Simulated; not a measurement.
**BGeHF+ (singlet): correlated methods under varied settings**

What do other methods and options give for BGeHF+ (singlet) at this geometry, and how long do they take?

The runs use an electronic-structure code, Gaussian basis; the settings change from run to run.

24 further runs of the same task are left out: 1 for a mislabelled method, 10 that didn't finish, 13 set aside as unsound or not needed.

### Step 1. What is computed

The geometry is a PBE0/def2-TZVP stationary point (not a proven minimum) of the parent state, kept for this charge and spin. No spin-orbit coupling is included. The filled d shell of Ge may be among the frozen orbitals whatever the setting's name suggests; the logs give the count.

4 atoms, charge 1, spin multiplicity 1.

Atoms are counted from 1 here; the program's logs count them from 0.

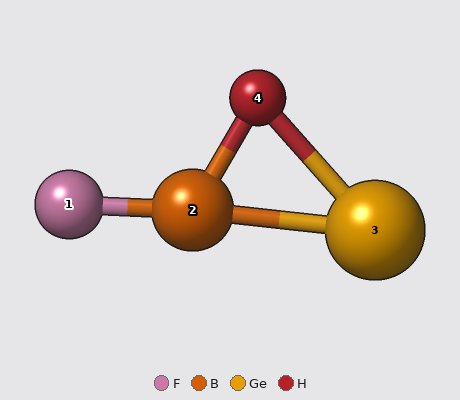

The geometry (fluorine pink, boron orange, germanium amber, hydrogen red); atoms are numbered from 1 in the order of the file.

### Step 2. MP2 on RHF/cc-pVDZ

File in.yaml:

```yaml
crystal:
  periodic: [false, false, false]
  atoms:
    - {symbol: F, position_ang: [0.000012, -0.353366, 1.600203]}
    - {symbol: B, position_ang: [-0.000026, -0.288012, 0.301824]}
    - {symbol: Ge, position_ang: [0.000005, -0.316084, -1.631542]}
    - {symbol: H, position_ang: [0.000009, 0.957462, -0.270485]}
basis:
  gaussian: {orbitals: cc-pVDZ}
total_charge: 1
magnetization: {spin_polarized: false}
hamiltonian: {pseudopotentials: {relativity: scalar}}
correlation: {method: mp2, electrons: outside_noble_gas}
```

Run with:

```
$ dft run in.yaml --threads 1 --pin off --events-out ev --progress --plain --max-ram 2393MiB
```

What it wrote:

```text
Functional definition: HF
  name "HF"
  cite "Fock, Z. Phys. 61, 126 (1930) doi:10.1007/BF01340294"
  parent pbe
  exchange = exact_x
  correlation = 0
631 factors; integrals over basis functions are off by at most 1.1e-3 eV
mean field evaluation 1: about -60319.6152 eV, gradient 5.4e1 eV
mean field evaluation 2: about -60319.6471 eV, gradient 5.4e1 eV
mean field evaluation 4: about -60325.9222 eV, gradient 3.7e0 eV
mean field evaluation 8: about -60326.0046 eV, gradient 1.3e-1 eV
mean field -60326.00489047 eV, -2216.9397892901 hartree, gradient 1.6e-6 eV, S^2 0.000000; 0 other end points of the search recorded, 0 dependent functions left out; unrestricted orbitals would lower it
mean field evaluation 16: about -60326.0009 eV, gradient 4.3e0 eV
16 core orbitals not correlated: weight in the atoms' cores, before any rotation towards them, 0.999 or more for the frozen orbitals, at most 0.000 for the correlated occupied ones
reference -60326.00489047 eV, -2216.9397892901 hartree; 7, 7 occupied and 37, 37 virtual orbitals, 631 factors
second order -8.78075111 eV of doubles, -0.00000000 eV of singles
Total energy: -60334.78564158 eV, -2217.2624759416 hartree
Relativity: scalar
```

Wall time 1.2 s (1 thread of Intel Xeon, shared host).

### Step 3. CCSD on RHF/cc-pVDZ

Changes to in.yaml since step 2:

```diff
@@ -11,3 +11,3 @@
 magnetization: {spin_polarized: false}
-hamiltonian: {pseudopotentials: {relativity: scalar}}
-correlation: {method: mp2, electrons: outside_noble_gas}
+hamiltonian: {pseudopotentials: {relativity: none}}
+correlation: {method: ccsd, electrons: valence}
```

Launched as before.

What it wrote:

```text
Functional definition: HF
  name "HF"
  cite "Fock, Z. Phys. 61, 126 (1930) doi:10.1007/BF01340294"
  parent pbe
  exchange = exact_x
  correlation = 0
631 factors; integrals over basis functions are off by at most 1.1e-3 eV
mean field evaluation 1: about -59851.4664 eV, gradient 5.4e1 eV
mean field evaluation 2: about -59851.4983 eV, gradient 5.4e1 eV
mean field evaluation 4: about -59857.7528 eV, gradient 3.7e0 eV
mean field evaluation 8: about -59857.8353 eV, gradient 1.3e-1 eV
mean field evaluation 16: about -59857.7808 eV, gradient 1.2e0 eV
mean field evaluation 32: about -59853.0894 eV, gradient 7.0e-3 eV
mean field -59857.83551041 eV, -2199.7348819095 hartree, gradient 9.4e-6 eV, S^2 0.000000; 0 other end points of the search recorded, 0 dependent functions left out; unrestricted orbitals would lower it
11 core orbitals not correlated: weight in the atoms' cores, before any rotation towards them, 1.000 or more for the frozen orbitals, at most 0.000 for the correlated occupied ones
reference -59857.83551041 eV, -2199.7348819095 hartree; 12, 12 occupied and 37, 37 virtual orbitals, 631 factors
second order -9.24610551 eV of doubles, -0.00000000 eV of singles
cycle   1  -9.55362588 eV  change   -3.1e-1 eV  update   1.0e-1
cycle   2  -9.89274535 eV  change   -3.4e-1 eV  update   3.6e-2
cycle   3  -10.00260507 eV  change   -1.1e-1 eV  update   2.3e-2
cycle   4  -9.99802652 eV  change    4.6e-3 eV  update   6.4e-3
cycle   5  -9.99645791 eV  change    1.6e-3 eV  update   3.2e-3
cycle   6  -9.99767163 eV  change   -1.2e-3 eV  update   1.2e-3
cycle   7  -9.99755591 eV  change    1.2e-4 eV  update   5.4e-4
cycle   8  -9.99742951 eV  change    1.3e-4 eV  update   2.3e-4
cycle   9  -9.99751439 eV  change   -8.5e-5 eV  update   1.1e-4
cycle  10  -9.99754823 eV  change   -3.4e-5 eV  update   4.6e-5
cycle  11  -9.99753433 eV  change    1.4e-5 eV  update   2.0e-5
Total energy: -59867.83304474 eV, -2200.1022845196 hartree
```

Wall time 1.8 s (1 thread of Intel Xeon, shared host).

From the report: correlation -9.9975 eV; T1 0.016; largest double amplitude 0.08.

### Step 4. CASSCF(4,6)/STO-3G

Changes to in.yaml since step 3:

```diff
@@ -8,6 +8,5 @@
 basis:
-  gaussian: {orbitals: cc-pVDZ}
+  gaussian: {orbitals: STO-3G}
 total_charge: 1
-magnetization: {spin_polarized: false}
-hamiltonian: {pseudopotentials: {relativity: none}}
-correlation: {method: ccsd, electrons: valence}
+correlation: {active_space: {window: {electrons: 4, orbitals: 6}, states: [{multiplicity: 1, weights: [0.5, 1]}], root: 1}}
+output: {forces: true}
```

Launched as before.

What it wrote:

```text
Functional definition: HF
  name "HF"
  cite "Fock, Z. Phys. 61, 126 (1930) doi:10.1007/BF01340294"
  parent pbe
  exchange = exact_x
  correlation = 0
413 factors; integrals over basis functions are off by at most 6.2e-8 eV
mean field evaluation 1: about -59166.5221 eV, gradient 3.0e1 eV
mean field evaluation 2: about -59166.5656 eV, gradient 3.0e1 eV
mean field evaluation 4: about -59170.8605 eV, gradient 2.8e0 eV
mean field evaluation 8: about -59170.9083 eV, gradient 8.8e-4 eV
mean field -59170.90827417 eV, -2174.4907715936 hartree, gradient 4.1e-6 eV, S^2 0.000000; 0 other end points of the search recorded, 0 dependent functions left out
reference -59170.90827417 eV, -2174.4907715936 hartree; 23, 23 occupied and 6, 6 virtual orbitals, 413 factors
state -59171.98652228 eV, -2174.5303964806 hartree
state -59169.69792746 eV, -2174.4462921725 hartree
the calculation of the forces begins
Total energy: -59169.69792746 eV, -2174.4462921725 hartree
Atom 0 at     0.000012    -0.353366     1.600203 Å, force    -0.000133    -0.769574    -2.501689 eV/Å
Atom 1 at    -0.000026    -0.288012     0.301824 Å, force     0.000268     3.688255     1.624321 eV/Å
Atom 2 at     0.000005    -0.316084    -1.631542 Å, force    -0.000025    -1.060608    -0.674103 eV/Å
Atom 3 at     0.000009     0.957462    -0.270485 Å, force    -0.000110    -1.858073     1.551472 eV/Å
Dipole moment:    -0.000014     0.098759    -0.110959 e Å
```

Wall time 1.5 s (1 thread of Intel Xeon, shared host).

From the report: 225 determinants; active occupations (of the averaged states) 1.93, 1.30, 0.67, 0.05, 0.02, 0.02.

### Step 5. CCSD(T) on RHF/cc-pVDZ

Changes to in.yaml since step 4:

```diff
@@ -8,5 +8,6 @@
 basis:
-  gaussian: {orbitals: STO-3G}
+  gaussian: {orbitals: cc-pVDZ}
 total_charge: 1
-correlation: {active_space: {window: {electrons: 4, orbitals: 6}, states: [{multiplicity: 1, weights: [0.5, 1]}], root: 1}}
-output: {forces: true}
+magnetization: {spin_polarized: false}
+correlation: {method: ccsd_t, electrons: all}
+scf: {lower_state_search: full}
```

Launched as before.

What it wrote:

```text
Functional definition: HF
  name "HF"
  cite "Fock, Z. Phys. 61, 126 (1930) doi:10.1007/BF01340294"
  parent pbe
  exchange = exact_x
  correlation = 0
631 factors; integrals over basis functions are off by at most 1.1e-3 eV
mean field evaluation 1: about -59851.4664 eV, gradient 5.4e1 eV
mean field evaluation 2: about -59851.4983 eV, gradient 5.4e1 eV
mean field evaluation 4: about -59857.7528 eV, gradient 3.7e0 eV
mean field evaluation 8: about -59857.8353 eV, gradient 1.3e-1 eV
mean field evaluation 16: about -59857.7808 eV, gradient 1.2e0 eV
mean field evaluation 32: about -59853.0894 eV, gradient 7.0e-3 eV
mean field -59857.83551041 eV, -2199.7348819095 hartree, gradient 9.4e-6 eV, S^2 0.000000; 0 other end points of the search recorded, 0 dependent functions left out; unrestricted orbitals would lower it
reference -59857.83551041 eV, -2199.7348819095 hartree; 23, 23 occupied and 37, 37 virtual orbitals, 631 factors
second order -9.61688488 eV of doubles, -0.00000000 eV of singles
cycle   1  -9.88351778 eV  change   -2.7e-1 eV  update   1.0e-1
cycle   2  -10.23266545 eV  change   -3.5e-1 eV  update   3.6e-2
cycle   3  -10.34174952 eV  change   -1.1e-1 eV  update   2.3e-2
cycle   4  -10.33647965 eV  change    5.3e-3 eV  update   6.4e-3
cycle   5  -10.33504522 eV  change    1.4e-3 eV  update   3.2e-3
cycle   6  -10.33631968 eV  change   -1.3e-3 eV  update   1.2e-3
cycle   7  -10.33616291 eV  change    1.6e-4 eV  update   5.4e-4
cycle   8  -10.33602998 eV  change    1.3e-4 eV  update   2.3e-4
cycle   9  -10.33612092 eV  change   -9.1e-5 eV  update   1.1e-4
cycle  10  -10.33615491 eV  change   -3.4e-5 eV  update   4.5e-5
perturbative correction -0.30533446 eV, -0.0112208343 hartree
Total energy: -59868.47699978 eV, -2200.1259494307 hartree
```

It took 6 s on 1 thread of Intel Xeon, shared host.

From the report: correlation -10.6415 eV; T1 0.011; largest double amplitude 0.08.

### Step 6. CCSD on UHF/cc-pVDZ

Changes to in.yaml since step 5:

```diff
@@ -10,4 +10,4 @@
 total_charge: 1
-magnetization: {spin_polarized: false}
-correlation: {method: ccsd_t, electrons: all}
-scf: {lower_state_search: full}
+magnetization: {spin_polarized: true, initial_magnetization: 0}
+correlation: {method: ccsd, electrons: outside_noble_gas}
+accuracy: high
```

The command is unchanged.

What it wrote:

```text
Functional definition: HF
  name "HF"
  cite "Fock, Z. Phys. 61, 126 (1930) doi:10.1007/BF01340294"
  parent pbe
  exchange = exact_x
  correlation = 0
1237 factors; integrals over basis functions are off by at most 4.5e-9 eV
mean field evaluation 1: about -59851.4772 eV, gradient 3.8e1 eV
mean field evaluation 2: about -59851.5477 eV, gradient 3.8e1 eV
mean field evaluation 4: about -59857.7362 eV, gradient 2.6e0 eV
mean field evaluation 8: about -59857.8335 eV, gradient 2.9e-1 eV
mean field evaluation 16: about -59857.8356 eV, gradient 3.5e-8 eV
mean field evaluation 32: about -59857.8709 eV, gradient 2.3e-8 eV
mean field evaluation 64: about -59857.8367 eV, gradient 1.5e0 eV
mean field evaluation 96: about -59856.8322 eV, gradient 7.9e-1 eV
mean field evaluation 128: about -59856.7980 eV, gradient 3.2e-2 eV
mean field evaluation 160: about -59856.7981 eV, gradient 8.1e-4 eV
mean field evaluation 192: about -59852.6928 eV, gradient 1.2e1 eV
mean field evaluation 224: about -59856.7981 eV, gradient 8.6e-3 eV
mean field evaluation 256: about -59853.0891 eV, gradient 9.9e-2 eV
mean field evaluation 288: about -59856.7981 eV, gradient 7.7e-3 eV
mean field -59857.87092165 eV, -2199.7361832484 hartree, gradient 2.3e-8 eV, S^2 0.301236; 7 other end points of the search recorded, 0 dependent functions left out
determinant -59857.87092165 eV, -2199.7361832484 hartree, with singles and doubles -59867.29648653 eV, -2200.0825663690 hartree
determinant -59856.79808145 eV, -2199.6967570982 hartree, with singles and doubles -59866.01182143 eV, -2200.0353557971 hartree
determinant -59857.83560234 eV, -2199.7348852878 hartree, with singles and doubles -59867.36746355 eV, -2200.0851747263 hartree
16 core orbitals not correlated: weight in the atoms' cores, before any rotation towards them, 1.000 or more for the frozen orbitals, at most 0.000 for the correlated occupied ones
reference -59857.87092165 eV, -2199.7361832484 hartree; 7, 7 occupied and 37, 37 virtual orbitals, 1237 factors
second order -8.62684789 eV of doubles, -0.00000000 eV of singles
cycle   1  -9.43656274 eV  change   -1.1e-2 eV  update   1.3e-2
cycle   2  -9.44194702 eV  change   -5.4e-3 eV  update   1.2e-2
cycle   3  -9.46170950 eV  change   -2.0e-2 eV  update   1.0e-2
cycle   4  -9.47201872 eV  change   -1.0e-2 eV  update   5.5e-3
cycle   5  -9.48382749 eV  change   -1.2e-2 eV  update   2.5e-3
cycle   6  -9.48707514 eV  change   -3.2e-3 eV  update   1.1e-3
cycle   7  -9.48749651 eV  change   -4.2e-4 eV  update   4.4e-4
cycle   8  -9.48732469 eV  change    1.7e-4 eV  update   2.1e-4
cycle   9  -9.48687728 eV  change    4.5e-4 eV  update   9.3e-5
cycle  10  -9.48688345 eV  change   -6.2e-6 eV  update   4.2e-5
cycle  11  -9.48689586 eV  change   -1.2e-5 eV  update   2.1e-5
cycle  12  -9.48690061 eV  change   -4.7e-6 eV  update   9.3e-6
cycle  13  -9.48689758 eV  change    3.0e-6 eV  update   4.5e-6
cycle  14  -9.48689160 eV  change    6.0e-6 eV  update   2.7e-6
cycle  15  -9.48688923 eV  change    2.4e-6 eV  update   1.3e-6
cycle  16  -9.48688981 eV  change   -5.8e-7 eV  update   7.0e-7
cycle  17  -9.48689073 eV  change   -9.3e-7 eV  update   3.9e-7
cycle  18  -9.48689085 eV  change   -1.1e-7 eV  update   1.5e-7
cycle  19  -9.48689087 eV  change   -2.6e-8 eV  update   8.3e-8
cycle  20  -9.48689084 eV  change    3.5e-8 eV  update   4.8e-8
cycle  21  -9.48689068 eV  change    1.6e-7 eV  update   1.4e-7
cycle  22  -9.48689071 eV  change   -3.4e-8 eV  update   7.1e-8
cycle  23  -9.48689070 eV  change    9.0e-9 eV  update   3.5e-8
cycle  24  -9.48689071 eV  change   -6.7e-9 eV  update   2.2e-8
cycle  25  -9.48689073 eV  change   -1.9e-8 eV  update   1.5e-8
cycle  26  -9.48689075 eV  change   -2.3e-8 eV  update   1.1e-8
cycle  27  -9.48689077 eV  change   -1.7e-8 eV  update   7.4e-9
cycle  28  -9.48689078 eV  change   -7.8e-9 eV  update   4.3e-9
cycle  29  -9.48689078 eV  change   -1.1e-9 eV  update   1.6e-9
cycle  30  -9.48689078 eV  change   -1.1e-9 eV  update  6.7e-10
cycle  31  -9.48689078 eV  change  -4.6e-10 eV  update  3.0e-10
Total energy: -59867.35781243 eV, -2200.0848200541 hartree
```

Run time: 18 s. Hardware: 1 thread of Intel Xeon, shared host; peak memory 0.26 GiB.

From the report: ⟨S²⟩ of the determinant 0.301 (pure singlet: 0.00); correlation -9.4869 eV; T1 0.066; largest double amplitude 0.08.

### Step 7. The runs in one table

Where basis and cores are those of an earlier RCCSDT(Q)/cc-pVDZ run (-59867.6797 eV), and the state is the same kind, the miss against it is given.

```csv
level,correlated,functions,energy (eV),from RCCSDT(Q) (meV),time
MP2 on RHF/cc-pVDZ (relativity set),outside noble gas,60,-60334.7856,,1.2 s
CCSD on RHF/cc-pVDZ,valence,60,-59867.8330,,1.8 s
"CASSCF(4,6)/STO-3G (excited root 1 of an average)",,29,-59169.6979,,1.5 s
CCSD(T) on RHF/cc-pVDZ,all,60,-59868.4770,,6 s
CCSD on UHF/cc-pVDZ,outside noble gas,60,-59867.3578,321.8,18 s
```

### Step 8. Results

| quantity | value |
| --- | --- |
| runs | 5 |
| quickest | MP2 on RHF/cc-pVDZ (relativity set), 1.2 s |
| slowest | CCSD on UHF/cc-pVDZ, 18 s |

Total energies in different bases, with other cores or another treatment of relativity can't be set against each other. CCSD on UHF/cc-pVDZ took 15 times as long as MP2 on RHF/cc-pVDZ (relativity set); the jobs differ in more than the method.
